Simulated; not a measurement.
# Energy of Al2O3 along a shift of atoms along one path

System: Al2O3 (5 atoms in the cell).
Method: DFT PBEsol, scalar-relativistic, plane waves, PAW, PAW set soft_1, no spin polarisation.

The 7 runs differ only in the geometry, by a shift of atoms along one path in a fixed cell. The shift s is measured from run 4: Al1 moves along the Cartesian direction (−0.87, −0.50, 0.00), and Al2, O3, O4 and O5 with it in fixed proportion. The structure derives from a Materials Project entry.

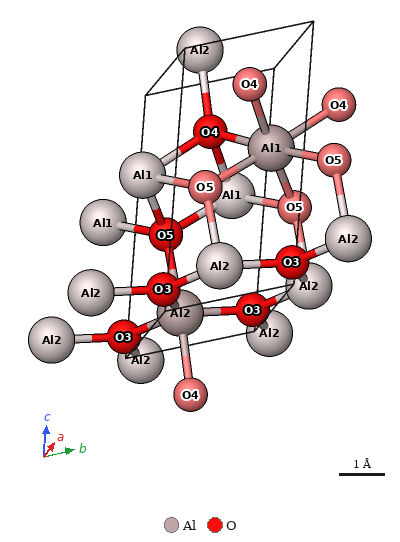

Figure 1. The structure of run 4 (ball-and-stick view of the cell of the calculation, set on other vectors, seen at an oblique angle; neighbours outside the cell are drawn fainter; atoms are numbered from 1 in the order of the input).

**Input of run 4**
```yaml
crystal:
  lattice:
    - [1.5078782496, 0.8705739133, 5.7735195952]
    - [-1.5078782496, 0.8705739133, 5.7735195952]
    - [0.0, -1.7411478266, 5.7735195952]
  atoms:
    - { symbol: Al, position: [0.8070662344, 0.7675073376, 0.8466251312] }
    - { symbol: Al, position: [0.3067220637, 0.3417784159, 0.2716657115] }
    - { symbol: O, position: [0.9717869623, 1.004725827, 0.9388480976] }
    - { symbol: O, position: [0.4178883852, 0.4075810894, 0.428195681] }
    - { symbol: O, position: [0.1935353343, 0.1784970888, 0.2085735798] }
basis:
  ecutwfc: 520.0
kpoints:
  mp_grid: { grid: [9, 9, 9] }
hamiltonian:
  xc: pbesol
  pseudopotentials: { kind: paw, paw: { folder: soft_1 } }
scf:
  occupations: { method: gaussian, width: 0.05 }
output:
  forces: true
  stress: true
  eigenvalues: true
```

Command:
```bash
dft run input.yaml --threads 1 --pin off --max-ram 2048MiB --backend cpu --events-out ev --progress --plain --runs-dir out
```

Lattice vectors (Å) and fractional positions of run 4:
```
   1.507878    0.870574    5.773520
  -1.507878    0.870574    5.773520
   0.000000   -1.741148    5.773520
Al  0.807066  0.767507  0.846625
Al  0.306722  0.341778  0.271666
O   0.971787  1.004726  0.938848
O   0.417888  0.407581  0.428196
O   0.193535  0.178497  0.208574
```

Run 5 differs from it as follows:
```diff
-    - { symbol: Al, position: [0.8070662344, 0.7675073376, 0.8466251312] }
-    - { symbol: Al, position: [0.3067220637, 0.3417784159, 0.2716657115] }
-    - { symbol: O, position: [0.9717869623, 1.004725827, 0.9388480976] }
-    - { symbol: O, position: [0.4178883852, 0.4075810894, 0.428195681] }
-    - { symbol: O, position: [0.1935353343, 0.1784970888, 0.2085735798] }
+    - { symbol: Al, position: [0.7842077502, 0.7789365797, 0.8580543732] }
+    - { symbol: Al, position: [0.3269788235, 0.331650036, 0.2615373316] }
+    - { symbol: O, position: [0.9908201654, 0.9952092254, 0.9293314961] }
+    - { symbol: O, position: [0.411932477, 0.4105590435, 0.4311736352] }
+    - { symbol: O, position: [0.1848457215, 0.1828418952, 0.2129183862] }
```

**Results, with one run withheld**

```tsv
run	shift s of Al1 (Å)	free energy per atom, from the lowest run given (meV)	pressure (GPa)	gap on the mesh (eV)	force along the path (eV/Å)
1	−0.1790	36.59	1.62	3.92	2.179
2	−0.1193	15.33	0.96	3.98	1.388
3	−0.0597	3.30	0.59	4.02	0.637
4	0.0000	0.00	0.50	4.02	−0.078
5	0.0597	?	?	?	?
6	0.1193	17.81	1.05	3.97	−1.388
7	0.1790	37.98	1.67	3.91	−1.984
```

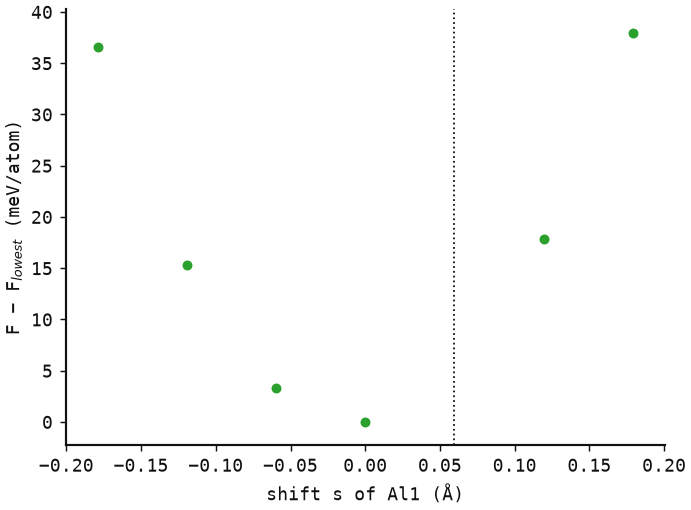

Figure 2. Free energy per atom of the runs given; the dotted line marks run 5.

What should run 5 give?

A cubic polynomial in the coordinate, fitted to the 6 runs given, misses them by at most 0.01 meV per atom. With x = s + 0.0099, it reads F = −0.034577 − 7.5528 x + 1174.4 x² − 365.47 x³ (meV per atom). At run 5 it gives 5.01 meV per atom, and the run itself gives 5.01. The slope of the fit gives a force −dF/ds of −0.753 eV/Å along the path (summed over the atoms that move), and the printed forces give −0.754 eV/Å. The fit has its minimum at s = −0.0067 Å. The gap on the mesh lies between 3.91 eV (run 7) and 4.02 eV (run 4); run 5 has 4.01 eV. These are gaps of this functional on this mesh, which can miss the band edges; they aren't the measured gap.

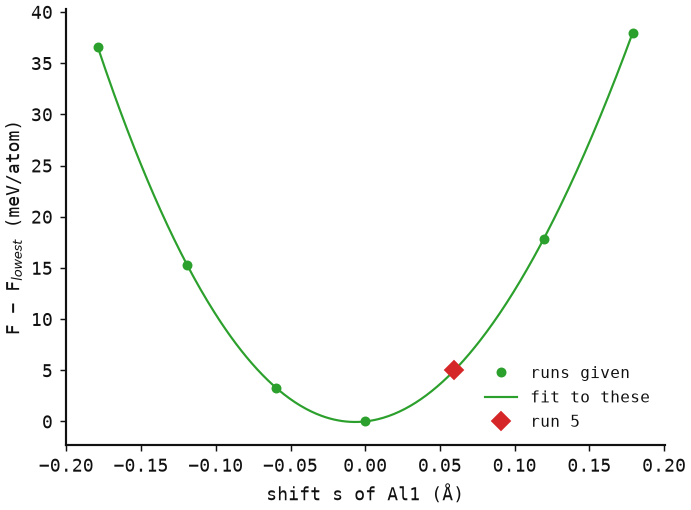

Figure 3. The fit and the withheld run.

**Output, shortened to warnings, some set-up lines, iterations and results (run 5)**
```
Warning: [file] the record states the generating functional pbe (its physics header spells it `PBE`), which answers neither for hamiltonian.xc's functional nor for the pbesol family's — results may be inconsistent (PPs are generated against a specific XC)
Warning: [file] the record states the generating functional pbe (its physics header spells it `PBE`), which answers neither for hamiltonian.xc's functional nor for the pbesol family's — results may be inconsistent (PPs are generated against a specific XC)
Basis set: ecut = 520 eV, 1245 PW (Γ), FFT grids on a1−a3, a2−a3, a3, exchange–correlation on 48×48×90 points (8 copies of the dense FFT grid, shifted against one another)
Symmetry: 1 space group operations
k-points: 365 of 729 (time reversal used)
Initial density: superposition of atomic densities (chi_scale 0.1, normalization cell, long waves kept (reshape's long-wave potential 0.01 eV rms))
[...]
SCF iter   1: F=—  HF=-2740.781817 eV  |F-HF|=—  |Δ(HF+E_count)|=         —  Δρ=1.23e-1  dr2=6.79e0  ethr=3.10e-3  ⟨swp⟩=6.1  Hψ=34398  notcnv=0
SCF iter   2: F=—  HF=-2738.878529 eV  |F-HF|=—  |Δ(HF+E_count)|=    1.90e0  Δρ=3.36e-2  dr2=3.28e-1  ethr=3.10e-3  ⟨swp⟩=2.7  Hψ=15343  notcnv=0  defer=365
SCF iter   3: F=—  HF=-2738.812483 eV  |F-HF|=—  |Δ(HF+E_count)|=   6.60e-2  Δρ=1.26e-2  dr2=4.33e-2  ethr=1.37e-3  ⟨swp⟩=2.0  Hψ=7140  notcnv=0  defer=365
SCF iter   4: F=—  HF=-2738.808338 eV  |F-HF|=—  |Δ(HF+E_count)|=   4.14e-3  Δρ=9.43e-4  dr2=2.54e-4  ethr=1.81e-4  ⟨swp⟩=3.0  Hψ=11193  notcnv=0  defer=365
SCF iter   5: F=—  HF=-2738.808304 eV  |F-HF|=—  |Δ(HF+E_count)|=   3.40e-5  Δρ=2.75e-4  dr2=1.35e-5  ethr=1.06e-6  ⟨swp⟩=2.0  Hψ=9204  notcnv=0
SCF iter   6: F=—  HF=-2738.808353 eV  |F-HF|=—  |Δ(HF+E_count)|=   4.84e-5  Δρ=5.60e-5  dr2=9.58e-7  ethr=5.62e-8  ⟨swp⟩=2.0  Hψ=9116  notcnv=0
SCF iter   7: F=-2738.808352 eV  HF=-2738.808352 eV  |F-HF|=2.07e-8  |Δ(HF+E_count)|=   2.14e-7  Δρ=1.20e-5  dr2=3.51e-8  ethr=4.17e-10  ⟨swp⟩=5.3  Hψ=28727  notcnv=0
SCF 1 converged in 7 iterations: F = -2738.808352 eV  dr2 = 3.51e-8
SCF converged after 7 iterations
Free energy (F): -2738.808352 eV
Harris-Foulkes:  -2738.808352 eV  (|F-HF|=2.07e-8)
Internal energy: -2738.808352 eV  (E = F + TS)
E sigma→0 (E₀):  -2738.808352 eV
Fermi energy:    9.603253 eV
--- Per-component energies (eV) ---
  E_band       = 14.390283
  E_kinetic    = 565.668338
  E_local      = -1027.042637  (includes V_loc(G=0)·N_el)
  E_nonlocal   = 177.444272
  E_hartree    = 387.225312
  E_xc         = -291.456911
  E_vxc        = -336.979382  (∫ρ·V_xc dr)
  E_paw        = -1386.247155  (= ΣΔE_a)
  E_vpaw       = -139.146264  (= ΣTr[D̂ρ^β])
  E_aug_tail   = 0.000648  (compensation charges beyond the density's cutoff)
  E_ewald      = -1164.544362
  E_core_change = 0.144142  (= ΣΔE_core)
  E_smearing   = -0.000000  (= −TS)
  E_closure    = 0.000000  (closes the sum)
  Σ components = -2738.808352   (vs F -2738.808352, Δ=0.00e0)
--- Forces (eV/Å), atoms counted from 1 ---
  atom   1  Al    -0.03878423     0.69429223     0.02070517
  atom   2  Al     0.03647823    -0.57938224     0.01373282
  atom   3  O      0.00987127    -0.40320565     0.01347140
  atom   4  O     -0.01095621     0.04628825    -0.07558044
  atom   5  O      0.00339211     0.24199151     0.02768084
  max |Σ_I F_I| component: 1.59e-5 eV/Å
--- Stress (GPa, compression-positive) ---
       -2.102519       0.143300       0.116499
        0.143299       2.824641      -0.093192
        0.116499      -0.093202       1.240872
  P = ⅓ Tr σ = 0.6543 GPa (6.543 kbar)
```

Warnings of the run: the PAW datasets were made with another functional.

Timing: 7 timed runs behind this (PBEsol single point; inputs of 5 atoms) needed 58 to 61 s of wall time each (median 60 s), on one thread of Arm Neoverse N1. The hosts were shared, and the program was a development build.
